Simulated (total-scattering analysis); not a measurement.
# Wurtzite ZnO from 200 to 3220 K: peaks of G(r) and thermal motion

432 atoms of wurtzite ZnO were heated step by step at zero pressure. The method: classical molecular dynamics, Morse and Coulomb pair potential with partial charges (Pedone, Malavasi, Menziani, Cormack and Segre, J. Phys. Chem. B 110, 11780 (2006)). On the left stands the X-ray G(r) at four temperatures, each an average over 5.2 ps, on the right the mean square displacement along one direction. The runs at 1460 and 2070 K are left out, neither a sound crystal nor a full liquid.

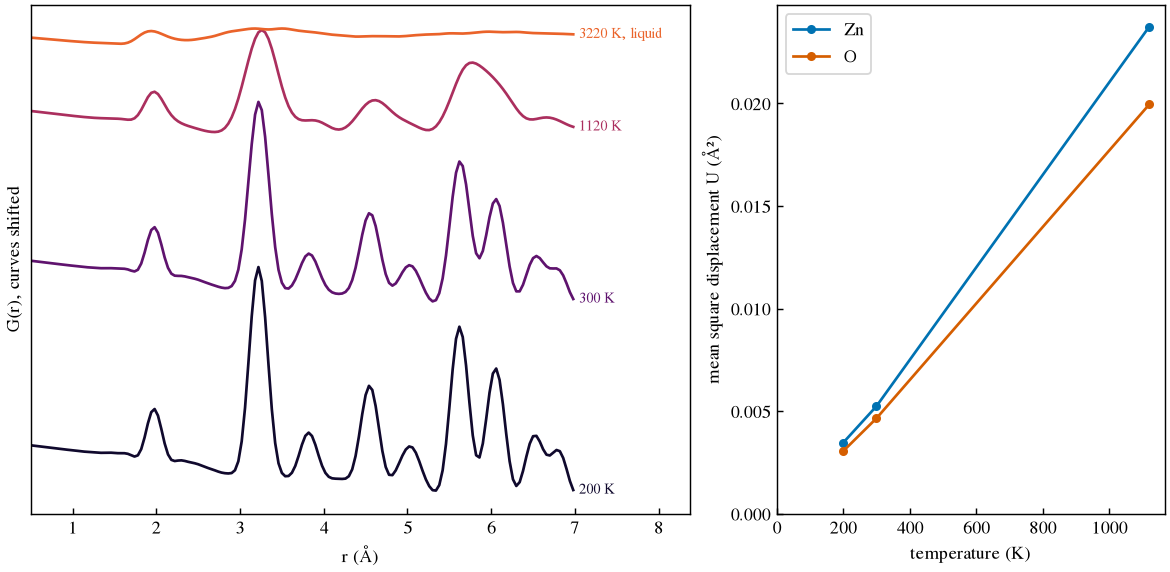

The peaks of G(r) are the distances between atoms; small ripples between them can come from the limited range of Q. Heating makes them wider and lower, since every atom swings further: U of Zn grows from 0.0035 Å² at 200 K to 0.024 Å² at 1120 K. Over that range T rises 5.6-fold and U between 6.5-fold (O) and 6.9-fold (Zn), more than in proportion, since the vibrations aren't quite harmonic. The motion is classical, so U goes to zero with the temperature; real atoms keep their zero-point motion. The crystal still holds at 1120 K, and the run at 3220 K is liquid. A periodic crystal has no surface where melting could begin and overheats, so these runs only say that the potential's melting point lies below 3220 K.

Values given without a source come from calculations.

Cost of the run (LAMMPS, dynamics of 58264 steps in all, ZnO, 432 atoms): 2.1 min of wall time on 1 thread of Arm Neoverse V1, shared host.
